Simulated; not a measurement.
# Which axis? Three views of TiAl

TiAl in the tetragonal space group P4/mmm, a = 2.796 Å and c = 4.033 Å. Cell and atoms were relaxed with PBEsol.

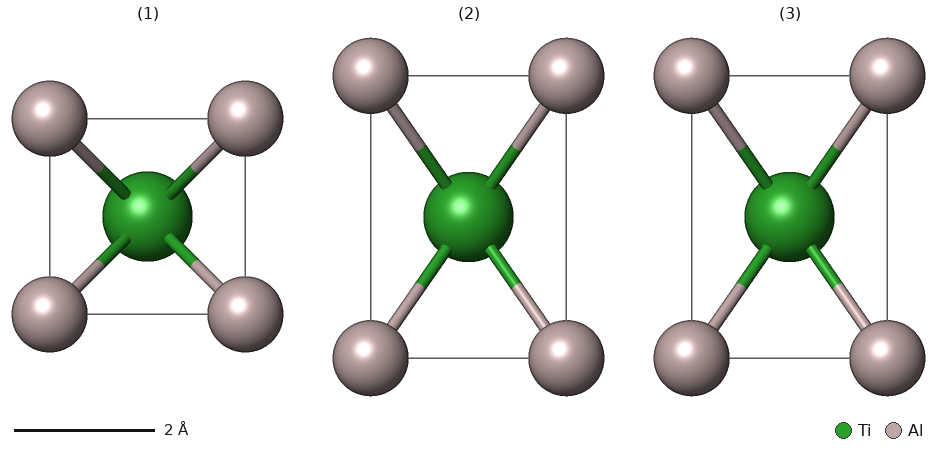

## Exercises

1. Which panel looks down c?

## Answers

1. Panel (1). Down c the outline of a tetragonal cell is a square, 2.80 Å on a side. The other two show rectangles of 2.80 by 4.03 Å.

Atoms that lie behind one another merge in such a view: the 9 balls drawn show at 5 places down a, 5 places down b and 5 places down c.

Run time: 6.1 s on 4 threads of Arm Neoverse V1, shared host (cell relaxation, PBEsol, TiAl, 2 atoms, k-mesh 16×16×10, cutoff 420 eV).
